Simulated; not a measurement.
**Molecular dynamics of Mg9O8 (part 1 of 2)**

Mg9O8 (defect cell, 17 atoms in the cell), computed with DFT PBE, scalar-relativistic, plane waves, PAW, PAW set soft_1, no spin polarisation.

The structure derives from an entry of the Crystallography Open Database. It belongs to a series of runs on one base structure; here: dynamics from the start. Figures and captions count atoms from 1; the log counts them from 0 in places.

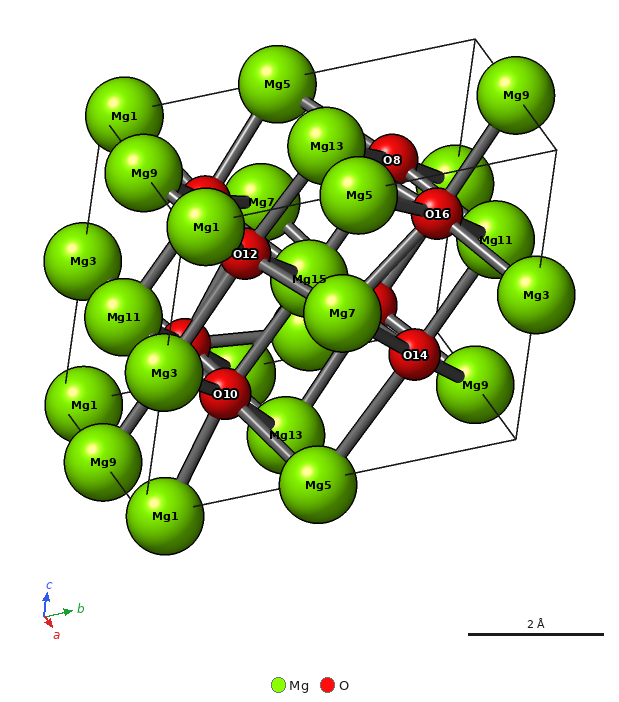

Figure 1. The input geometry (ball-and-stick view of the cell of the calculation, seen slightly off an axis; atoms are numbered from 1 in the order of the input). An atom can appear more than once, as a periodic image.

**The input**
```yaml
crystal:
  lattice:
    - [0.0, 4.355, 4.355]
    - [4.355, 0.0, 4.355]
    - [4.355, 4.355, 0.0]
  atoms:
    - { symbol: Mg, position: [-0.02046464, 0.06420238, -0.02204] }
    - { symbol: O, position: [0.26008749, 0.24544576, 0.24757928] }
    - { symbol: Mg, position: [0.00051385, -8.082e-05, 0.49970683] }
    - { symbol: O, position: [0.267733, 0.24382914, 0.74403694] }
    - { symbol: Mg, position: [-0.02193531, 0.47578466, -0.02399579] }
    - { symbol: O, position: [0.25603862, 0.74745212, 0.24571968] }
    - { symbol: Mg, position: [-0.021394, 0.47647044, 0.56802345] }
    - { symbol: O, position: [0.25732509, 0.74813131, 0.74892752] }
    - { symbol: Mg, position: [0.50229225, -0.00045011, -0.00178979] }
    - { symbol: O, position: [0.74468216, 0.24623778, 0.26208468] }
    - { symbol: Mg, position: [0.50222458, -0.00028612, 0.49981578] }
    - { symbol: O, position: [0.74484729, 0.24631503, 0.74659328] }
    - { symbol: Mg, position: [0.55402798, 0.48146401, -0.01800813] }
    - { symbol: O, position: [0.73182205, 0.75853067, 0.25538593] }
    - { symbol: Mg, position: [0.50240265, 0.4988053, 0.49925354] }
    - { symbol: O, position: [0.74447726, 0.76214738, 0.74647953] }
    - { symbol: Mg, position: [0.11066777, 0.62587226, 0.13050259] }
basis:
  ecutwfc: 420.0
kpoints:
  mp_grid: { grid: [2, 2, 2] }
hamiltonian:
  xc: pbe
  pseudopotentials: { kind: paw, paw: { folder: soft_1 } }
scf:
  occupations: { method: fermi_dirac, width: 0.02 }
  lower_state_search: "off"
md:
  timestep: 1
  n_steps: 250
  ensemble: nvt_nose_hoover
  temperature: 1200.0
  initial_velocities: maxwell_boltzmann
  seed: 538354
  nose_hoover: { tau: 200.0, chain_length: 1 }
```

Launch command:
```bash
dft run input.yaml --threads 1 --pin off --max-ram 3072MiB --backend cpu --events-out ev --progress --plain --runs-dir out
```

**What the program printed**
```
Warning: md: disabling space-group detection — thermal motion breaks the input geometry's symmetry, so no spatial operation reduces the k-mesh or symmetrises the density; time reversal is kept, so that k and −k are solved as one point where they differ and the mesh holds both, and exact exchange and, on two spinor components, a DFT+U term hold to it where the run has them: on two components no moment then forms, and a state that bears one, which a typed moment (crystal.atoms[].spin; refused beside efield: under a hybrid functional) reaches, can lie lower, under hf by electronvolts; crystal.symmetry.detect: false (a key that needs symmetry detection or time reversal refuses this as the deck is read) with time_reversal: false beside it drops time reversal too
Engine: dft, aarch64-unknown-linux-gnu
Pseudopotentials: kind: paw
Pseudopotential: Mg, paw, valence charge 10, recommended cutoff 420 eV (normal), [file]
Pseudopotential: O, paw, valence charge 6, recommended cutoff 420 eV (normal), [file]
Functional definition: PBE
  parameter kappa = 0.804
  parameter beta = 0.06672455060314922
  exchange = pbe_x(kappa = kappa, mu = beta*pi^2/3)
  correlation = pbe_c(beta = beta)
Crystal: 17 atoms, lattice volume = 165.194 Å³
Basis set: ecut = 420 eV, 3215 PW (Γ), exchange–correlation on 90×90×90 points (8 copies of the dense FFT grid, shifted against one another)
Bands: 86, of which v1, the nominal top of the filled ones, is band 69 counted from 1 (68 counted from 0)
Symmetry: 1 space group operations
k-points: 8
Non-local potential: Mg, projectors of the file, l = 0: 3, l = 1: 2, l = 2: 1
Non-local potential: O, projectors of the file, l = 0: 2, l = 1: 2, l = 2: 1
PAW form: soft (Blöchl's): semilocal exchange-correlation on the pseudo side does not see the compensation charge
PAW one-centre angular grid: Mg, 110 points (default); XC on 64 Gauss nodes
PAW one-centre angular grid: O, 110 points (default); XC on 64 Gauss nodes
Initial density: superposition of atomic densities (chi_scale 0.1, normalization cell, long waves kept (reshape's long-wave potential 0.09 eV rms))
Initial wavefunctions: pseudopotential atomic-orbital guess
Functional: x = pbe(κ = 0.804, μ = 0.2195149727645171), c = pbe(β = 0.06672455060314922)
SCF iter   1: F=—  HF=-21866.249964 eV  |F-HF|=—  |Δ(HF+E_count)|=         —  Δρ=7.33e-2  dr2=8.14e0  ethr=3.10e-3  ⟨swp⟩=6.2  Hψ=2909  notcnv=0  defer=12
preconditioner: auto → Kerker (q_TF=auto, 2.648 Å⁻¹)  [metal: Δε(μ)=0.042 eV  Ē_g=14.461 eV  σ=0.020 eV  W_gap=0.47  n_scr=58 (ndim 8)  ℏωp=23.5 eV  f_vac=0.000  D(μ)=9.20/eV (n_scr^D=88)]
SCF iter   2: F=—  HF=-21865.234008 eV  |F-HF|=—  |Δ(HF+E_count)|=    1.02e0  Δρ=3.79e-2  dr2=2.81e0  ethr=3.10e-3  ⟨swp⟩=3.0  Hψ=1391  notcnv=0  defer=86
preconditioner: auto → Resta (q_TF=auto, 2.648 Å⁻¹)  ε∞=3.6  [insulator: Δε(μ)=0.172 eV  Ē_g=14.628 eV  σ=0.020 eV  W_gap=0.56  n_scr=58 (ndim 8)  ℏωp=23.5 eV  f_vac=0.000  D(μ)=7.64/eV (n_scr^D=64)  ε∞_Penn≈3.6]
SCF iter   3: F=—  HF=-21865.021902 eV  |F-HF|=—  |Δ(HF+E_count)|=   2.12e-1  Δρ=9.79e-3  dr2=1.88e-1  ethr=2.03e-3  ⟨swp⟩=3.1  Hψ=914  notcnv=0  defer=86
SCF iter   4: F=—  HF=-21865.018915 eV  |F-HF|=—  |Δ(HF+E_count)|=   2.99e-3  Δρ=2.07e-3  dr2=6.95e-3  ethr=1.36e-4  ⟨swp⟩=3.1  Hψ=1023  notcnv=0  defer=83
SCF iter   5: F=—  HF=-21865.019998 eV  |F-HF|=—  |Δ(HF+E_count)|=   1.08e-3  Δρ=5.57e-4  dr2=2.88e-4  ethr=5.04e-6  ⟨swp⟩=2.0  Hψ=1162  notcnv=0  defer=83
SCF iter   6: F=—  HF=-21865.020023 eV  |F-HF|=—  |Δ(HF+E_count)|=   2.56e-5  Δρ=1.31e-4  dr2=1.87e-5  ethr=2.09e-7  ⟨swp⟩=2.0  Hψ=1111  notcnv=0  defer=83
SCF iter   7: F=—  HF=-21865.020024 eV  |F-HF|=—  |Δ(HF+E_count)|=   9.76e-7  Δρ=2.45e-5  dr2=7.28e-7  ethr=1.35e-8  ⟨swp⟩=2.0  Hψ=1118  notcnv=0  defer=83
SCF iter   8: F=—  HF=-21865.020121 eV  |F-HF|=—  |Δ(HF+E_count)|=   9.70e-5  Δρ=5.32e-6  dr2=3.91e-8  ethr=5.28e-10  ⟨swp⟩=2.0  Hψ=1154  notcnv=0  defer=83
SCF iter   9: F=-21865.020121 eV  HF=-21865.020121 eV  |F-HF|=5.75e-10  |Δ(HF+E_count)|=   9.92e-9  Δρ=1.14e-6  dr2=1.75e-9  ethr=1.23e-11  ⟨swp⟩=4.0  Hψ=2350  notcnv=0
SCF 1 converged in 9 iterations: F = -21865.020121 eV  dr2 = 1.75e-9
  greatest PAW one-centre occupation: 1.000 electrons in one spin orbital (limit 2), on the Mg atom at site 16 (counted from 0), in its partial waves of l = 1
md step     0: t =     0.00 fs  T =  1200.0 K  F+E_penalty+E_count = -21865.02012139 eV  E_kin = 2.481792 eV  conserved = -21862.53832941 eV  (9 SCF iters)
Initial density: handed on by an earlier stage of this run
Initial wavefunctions: those handed on with the density
iter 1 solved again at ethr=3.86e-6 eV; its pass at ethr=3.10e-3 eV (dr2=5.33e-3 eV) is discarded
SCF iter   1: F=—  HF=-21865.009182 eV  |F-HF|=—  |Δ(HF+E_count)|=         —  Δρ=2.20e-3  dr2=5.79e-3  ethr=3.86e-6  ⟨swp⟩=3.5  Hψ=3568  notcnv=0
preconditioner: auto → Resta (q_TF=auto, 2.648 Å⁻¹)  ε∞=3.5  [insulator: Δε(μ)=0.125 eV  Ē_g=14.732 eV  σ=0.020 eV  W_gap=0.92  n_scr=58 (ndim 8)  ℏωp=23.5 eV  f_vac=0.000  D(μ)=1.10/eV (n_scr^D=0)  ε∞_Penn≈3.5]
SCF iter   2: F=—  HF=-21865.008374 eV  |F-HF|=—  |Δ(HF+E_count)|=   8.08e-4  Δρ=1.17e-3  dr2=1.66e-3  ethr=3.86e-6  ⟨swp⟩=1.9  Hψ=735  notcnv=0
SCF iter   3: F=—  HF=-21865.008096 eV  |F-HF|=—  |Δ(HF+E_count)|=   2.78e-4  Δρ=1.20e-4  dr2=3.05e-5  ethr=1.21e-6  ⟨swp⟩=2.1  Hψ=1187  notcnv=0
SCF iter   4: F=—  HF=-21865.008070 eV  |F-HF|=—  |Δ(HF+E_count)|=   2.62e-5  Δρ=3.71e-5  dr2=1.36e-6  ethr=2.21e-8  ⟨swp⟩=2.0  Hψ=1083  notcnv=0
SCF iter   5: F=—  HF=-21865.008169 eV  |F-HF|=—  |Δ(HF+E_count)|=   9.88e-5  Δρ=5.57e-6  dr2=4.74e-8  ethr=9.84e-10  ⟨swp⟩=2.0  Hψ=1103  notcnv=0
SCF iter   6: F=-21865.008169 eV  HF=-21865.008169 eV  |F-HF|=3.42e-10  |Δ(HF+E_count)|=   1.19e-8  Δρ=1.33e-6  dr2=2.48e-9  ethr=1.23e-11  ⟨swp⟩=4.1  Hψ=2379  notcnv=0
SCF 2 converged in 6 iterations: F = -21865.008169 eV  dr2 = 2.48e-9
md step     1: t =     1.00 fs  T =  1194.2 K  F+E_penalty+E_count = -21865.00816885 eV  E_kin = 2.469830 eV  conserved = -21862.53833871 eV  (6 SCF iters)
[... from here on the SCF iterations and repeated set-up lines of each step are left out, up to the last step ...]
SCF 3 converged in 6 iterations: F = -21864.971749 eV  dr2 = 2.35e-9
md step     2: t =     2.00 fs  T =  1176.6 K  F+E_penalty+E_count = -21864.97174886 eV  E_kin = 2.433442 eV  conserved = -21862.53830796 eV  (6 SCF iters)
md step     3: t =     3.00 fs  T =  1147.5 K  F+E_penalty+E_count = -21864.91153840 eV  E_kin = 2.373307 eV  conserved = -21862.53823553 eV  (6 SCF iters)
md step     4: t =     4.00 fs  T =  1107.7 K  F+E_penalty+E_count = -21864.82892704 eV  E_kin = 2.290820 eV  conserved = -21862.53811984 eV  (6 SCF iters)
md step     5: t =     5.00 fs  T =  1058.0 K  F+E_penalty+E_count = -21864.72603869 eV  E_kin = 2.188108 eV  conserved = -21862.53796011 eV  (4 SCF iters)
md step     6: t =     6.00 fs  T =   999.9 K  F+E_penalty+E_count = -21864.60574435 eV  E_kin = 2.068047 eV  conserved = -21862.53775502 eV  (3 SCF iters)
md step     7: t =     7.00 fs  T =   935.3 K  F+E_penalty+E_count = -21864.47165395 eV  E_kin = 1.934249 eV  conserved = -21862.53750591 eV  (3 SCF iters)
md step     8: t =     8.00 fs  T =   866.0 K  F+E_penalty+E_count = -21864.32807067 eV  E_kin = 1.791015 eV  conserved = -21862.53721817 eV  (3 SCF iters)
md step     9: t =     9.00 fs  T =   794.5 K  F+E_penalty+E_count = -21864.17988857 eV  E_kin = 1.643229 eV  conserved = -21862.53690181 eV  (2 SCF iters)
md step    10: t =    10.00 fs  T =   723.4 K  F+E_penalty+E_count = -21864.03241655 eV  E_kin = 1.496187 eV  conserved = -21862.53657151 eV  (6 SCF iters)
md step    11: t =    11.00 fs  T =   655.3 K  F+E_penalty+E_count = -21863.89111912 eV  E_kin = 1.355332 eV  conserved = -21862.53624827 eV  (3 SCF iters)
md step    12: t =    12.00 fs  T =   592.8 K  F+E_penalty+E_count = -21863.76128086 eV  E_kin = 1.225921 eV  conserved = -21862.53595786 eV  (3 SCF iters)
md step    13: t =    13.00 fs  T =   538.0 K  F+E_penalty+E_count = -21863.64761948 eV  E_kin = 1.112645 eV  conserved = -21862.53572530 eV  (3 SCF iters)
md step    14: t =    14.00 fs  T =   492.8 K  F+E_penalty+E_count = -21863.55389532 eV  E_kin = 1.019243 eV  conserved = -21862.53557264 eV  (2 SCF iters)
md step    15: t =    15.00 fs  T =   458.5 K  F+E_penalty+E_count = -21863.48257655 eV  E_kin = 0.948167 eV  conserved = -21862.53551453 eV  (3 SCF iters)
md step    16: t =    16.00 fs  T =   435.3 K  F+E_penalty+E_count = -21863.43462046 eV  E_kin = 0.900373 eV  conserved = -21862.53555513 eV  (2 SCF iters)
md step    17: t =    17.00 fs  T =   423.2 K  F+E_penalty+E_count = -21863.40941483 eV  E_kin = 0.875258 eV  conserved = -21862.53568698 eV  (3 SCF iters)
md step    18: t =    18.00 fs  T =   421.0 K  F+E_penalty+E_count = -21863.40489471 eV  E_kin = 0.870780 eV  conserved = -21862.53589215 eV  (2 SCF iters)
md step    19: t =    19.00 fs  T =   427.3 K  F+E_penalty+E_count = -21863.41781664 eV  E_kin = 0.883726 eV  conserved = -21862.53614610 eV  (3 SCF iters)
md step    20: t =    20.00 fs  T =   440.0 K  F+E_penalty+E_count = -21863.44414390 eV  E_kin = 0.910090 eV  conserved = -21862.53642101 eV  (6 SCF iters)
md step    21: t =    21.00 fs  T =   457.2 K  F+E_penalty+E_count = -21863.47947721 eV  E_kin = 0.945507 eV  conserved = -21862.53669023 eV  (3 SCF iters)
md step    22: t =    22.00 fs  T =   476.6 K  F+E_penalty+E_count = -21863.51947262 eV  E_kin = 0.985658 eV  conserved = -21862.53693113 eV  (3 SCF iters)
md step    23: t =    23.00 fs  T =   496.4 K  F+E_penalty+E_count = -21863.56019539 eV  E_kin = 1.026628 eV  conserved = -21862.53712722 eV  (2 SCF iters)
md step    24: t =    24.00 fs  T =   515.0 K  F+E_penalty+E_count = -21863.59838069 eV  E_kin = 1.065163 eV  conserved = -21862.53726921 eV  (3 SCF iters)
md step    25: t =    25.00 fs  T =   531.3 K  F+E_penalty+E_count = -21863.63159149 eV  E_kin = 1.098828 eV  conserved = -21862.53735451 eV  (2 SCF iters)
md step    26: t =    26.00 fs  T =   544.5 K  F+E_penalty+E_count = -21863.65827898 eV  E_kin = 1.126071 eV  conserved = -21862.53738488 eV  (3 SCF iters)
md step    27: t =    27.00 fs  T =   554.2 K  F+E_penalty+E_count = -21863.67775946 eV  E_kin = 1.146200 eV  conserved = -21862.53736572 eV  (2 SCF iters)
md step    28: t =    28.00 fs  T =   560.5 K  F+E_penalty+E_count = -21863.69012585 eV  E_kin = 1.159294 eV  conserved = -21862.53730673 eV  (3 SCF iters)
md step    29: t =    29.00 fs  T =   563.8 K  F+E_penalty+E_count = -21863.69611228 eV  E_kin = 1.166075 eV  conserved = -21862.53721916 eV  (2 SCF iters)
md step    30: t =    30.00 fs  T =   564.6 K  F+E_penalty+E_count = -21863.69692944 eV  E_kin = 1.167737 eV  conserved = -21862.53711360 eV  (6 SCF iters)
md step    31: t =    31.00 fs  T =   563.7 K  F+E_penalty+E_count = -21863.69408581 eV  E_kin = 1.165776 eV  conserved = -21862.53700132 eV  (3 SCF iters)
md step    32: t =    32.00 fs  T =   561.8 K  F+E_penalty+E_count = -21863.68920912 eV  E_kin = 1.161806 eV  conserved = -21862.53689367 eV  (3 SCF iters)
md step    33: t =    33.00 fs  T =   559.6 K  F+E_penalty+E_count = -21863.68387960 eV  E_kin = 1.157398 eV  conserved = -21862.53679965 eV  (2 SCF iters)
md step    34: t =    34.00 fs  T =   558.0 K  F+E_penalty+E_count = -21863.67948412 eV  E_kin = 1.153931 eV  conserved = -21862.53672665 eV  (3 SCF iters)
md step    35: t =    35.00 fs  T =   557.2 K  F+E_penalty+E_count = -21863.67709852 eV  E_kin = 1.152476 eV  conserved = -21862.53668017 eV  (3 SCF iters)
md step    36: t =    36.00 fs  T =   557.8 K  F+E_penalty+E_count = -21863.67740316 eV  E_kin = 1.153713 eV  conserved = -21862.53666295 eV  (2 SCF iters)
md step    37: t =    37.00 fs  T =   559.9 K  F+E_penalty+E_count = -21863.68063468 eV  E_kin = 1.157880 eV  conserved = -21862.53667580 eV  (3 SCF iters)
md step    38: t =    38.00 fs  T =   563.2 K  F+E_penalty+E_count = -21863.68657485 eV  E_kin = 1.164762 eV  conserved = -21862.53671758 eV  (2 SCF iters)
md step    39: t =    39.00 fs  T =   567.5 K  F+E_penalty+E_count = -21863.69457684 eV  E_kin = 1.173719 eV  conserved = -21862.53678406 eV  (3 SCF iters)
md step    40: t =    40.00 fs  T =   572.4 K  F+E_penalty+E_count = -21863.70362587 eV  E_kin = 1.183744 eV  conserved = -21862.53686916 eV  (9 SCF iters)
md step    41: t =    41.00 fs  T =   577.1 K  F+E_penalty+E_count = -21863.71243218 eV  E_kin = 1.193555 eV  conserved = -21862.53696535 eV  (3 SCF iters)
md step    42: t =    42.00 fs  T =   581.1 K  F+E_penalty+E_count = -21863.71954974 eV  E_kin = 1.201714 eV  conserved = -21862.53706400 eV  (4 SCF iters)
md step    43: t =    43.00 fs  T =   583.5 K  F+E_penalty+E_count = -21863.72351226 eV  E_kin = 1.206762 eV  conserved = -21862.53715615 eV  (4 SCF iters)
md step    44: t =    44.00 fs  T =   583.8 K  F+E_penalty+E_count = -21863.72297797 eV  E_kin = 1.207363 eV  conserved = -21862.53723260 eV  (4 SCF iters)
md step    45: t =    45.00 fs  T =   581.4 K  F+E_penalty+E_count = -21863.71686844 eV  E_kin = 1.202441 eV  conserved = -21862.53728550 eV  (3 SCF iters)
md step    46: t =    46.00 fs  T =   576.0 K  F+E_penalty+E_count = -21863.70448826 eV  E_kin = 1.191300 eV  conserved = -21862.53730910 eV  (3 SCF iters)
md step    47: t =    47.00 fs  T =   567.5 K  F+E_penalty+E_count = -21863.68561186 eV  E_kin = 1.173710 eV  conserved = -21862.53730013 eV  (3 SCF iters)
md step    48: t =    48.00 fs  T =   556.0 K  F+E_penalty+E_count = -21863.66052573 eV  E_kin = 1.149952 eV  conserved = -21862.53725874 eV  (3 SCF iters)
md step    49: t =    49.00 fs  T =   541.9 K  F+E_penalty+E_count = -21863.63001956 eV  E_kin = 1.120804 eV  conserved = -21862.53718835 eV  (2 SCF iters)
md step    50: t =    50.00 fs  T =   525.8 K  F+E_penalty+E_count = -21863.59532683 eV  E_kin = 1.087487 eV  conserved = -21862.53709539 eV  (6 SCF iters)
md step    51: t =    51.00 fs  T =   508.5 K  F+E_penalty+E_count = -21863.55802320 eV  E_kin = 1.051562 eV  conserved = -21862.53698876 eV  (3 SCF iters)
md step    52: t =    52.00 fs  T =   490.7 K  F+E_penalty+E_count = -21863.51990064 eV  E_kin = 1.014811 eV  conserved = -21862.53687651 eV  (3 SCF iters)
md step    53: t =    53.00 fs  T =   473.4 K  F+E_penalty+E_count = -21863.48283743 eV  E_kin = 0.979103 eV  conserved = -21862.53676541 eV  (3 SCF iters)
md step    54: t =    54.00 fs  T =   457.5 K  F+E_penalty+E_count = -21863.44868450 eV  E_kin = 0.946285 eV  conserved = -21862.53666082 eV  (3 SCF iters)
md step    55: t =    55.00 fs  T =   443.9 K  F+E_penalty+E_count = -21863.41918069 eV  E_kin = 0.918097 eV  conserved = -21862.53656610 eV  (2 SCF iters)
md step    56: t =    56.00 fs  T =   433.3 K  F+E_penalty+E_count = -21863.39589848 eV  E_kin = 0.896115 eV  conserved = -21862.53648238 eV  (3 SCF iters)
md step    57: t =    57.00 fs  T =   426.3 K  F+E_penalty+E_count = -21863.38021195 eV  E_kin = 0.881720 eV  conserved = -21862.53641067 eV  (2 SCF iters)
md step    58: t =    58.00 fs  T =   423.6 K  F+E_penalty+E_count = -21863.37327272 eV  E_kin = 0.876073 eV  conserved = -21862.53635300 eV  (3 SCF iters)
md step    59: t =    59.00 fs  T =   425.5 K  F+E_penalty+E_count = -21863.37598006 eV  E_kin = 0.880084 eV  conserved = -21862.53631207 eV  (2 SCF iters)
md step    60: t =    60.00 fs  T =   432.4 K  F+E_penalty+E_count = -21863.38893700 eV  E_kin = 0.894365 eV  conserved = -21862.53629148 eV  (6 SCF iters)
md step    61: t =    61.00 fs  T =   444.4 K  F+E_penalty+E_count = -21863.41239371 eV  E_kin = 0.919179 eV  conserved = -21862.53629530 eV  (3 SCF iters)
md step    62: t =    62.00 fs  T =   461.5 K  F+E_penalty+E_count = -21863.44618765 eV  E_kin = 0.954378 eV  conserved = -21862.53632712 eV  (3 SCF iters)
md step    63: t =    63.00 fs  T =   483.2 K  F+E_penalty+E_count = -21863.48969484 eV  E_kin = 0.999351 eV  conserved = -21862.53638853 eV  (2 SCF iters)
md step    64: t =    64.00 fs  T =   509.2 K  F+E_penalty+E_count = -21863.54180712 eV  E_kin = 1.053009 eV  conserved = -21862.53647871 eV  (3 SCF iters)
md step    65: t =    65.00 fs  T =   538.5 K  F+E_penalty+E_count = -21863.60094672 eV  E_kin = 1.113790 eV  conserved = -21862.53659463 eV  (2 SCF iters)
md step    66: t =    66.00 fs  T =   570.4 K  F+E_penalty+E_count = -21863.66512161 eV  E_kin = 1.179722 eV  conserved = -21862.53673049 eV  (3 SCF iters)
md step    67: t =    67.00 fs  T =   603.7 K  F+E_penalty+E_count = -21863.73202037 eV  E_kin = 1.248508 eV  conserved = -21862.53687794 eV  (2 SCF iters)
md step    68: t =    68.00 fs  T =   637.1 K  F+E_penalty+E_count = -21863.79913659 eV  E_kin = 1.317657 eV  conserved = -21862.53702795 eV  (3 SCF iters)
md step    69: t =    69.00 fs  T =   669.5 K  F+E_penalty+E_count = -21863.86391229 eV  E_kin = 1.384619 eV  conserved = -21862.53717118 eV  (2 SCF iters)
md step    70: t =    70.00 fs  T =   699.6 K  F+E_penalty+E_count = -21863.92388594 eV  E_kin = 1.446938 eV  conserved = -21862.53729878 eV  (6 SCF iters)
md step    71: t =    71.00 fs  T =   726.4 K  F+E_penalty+E_count = -21863.97683365 eV  E_kin = 1.502388 eV  conserved = -21862.53740342 eV  (3 SCF iters)
md step    72: t =    72.00 fs  T =   749.0 K  F+E_penalty+E_count = -21864.02089270 eV  E_kin = 1.549098 eV  conserved = -21862.53747912 eV  (3 SCF iters)
md step    73: t =    73.00 fs  T =   766.7 K  F+E_penalty+E_count = -21864.05465920 eV  E_kin = 1.585653 eV  conserved = -21862.53752124 eV  (2 SCF iters)
md step    74: t =    74.00 fs  T =   779.0 K  F+E_penalty+E_count = -21864.07725443 eV  E_kin = 1.611157 eV  conserved = -21862.53752833 eV  (3 SCF iters)
md step    75: t =    75.00 fs  T =   785.9 K  F+E_penalty+E_count = -21864.08835618 eV  E_kin = 1.625266 eV  conserved = -21862.53750124 eV  (3 SCF iters)
md step    76: t =    76.00 fs  T =   787.3 K  F+E_penalty+E_count = -21864.08819479 eV  E_kin = 1.628187 eV  conserved = -21862.53744222 eV  (2 SCF iters)
md step    77: t =    77.00 fs  T =   783.6 K  F+E_penalty+E_count = -21864.07751511 eV  E_kin = 1.620642 eV  conserved = -21862.53735568 eV  (3 SCF iters)
md step    78: t =    78.00 fs  T =   775.5 K  F+E_penalty+E_count = -21864.05750851 eV  E_kin = 1.603796 eV  conserved = -21862.53724784 eV  (2 SCF iters)
```

Time and hardware: the PBE dynamics run behind this (17 atoms in its input) took 15 min of wall time on one thread of Arm Neoverse V1, with a peak memory of 0.56 GiB. The host was shared, so the time is rough. The program was a development build.
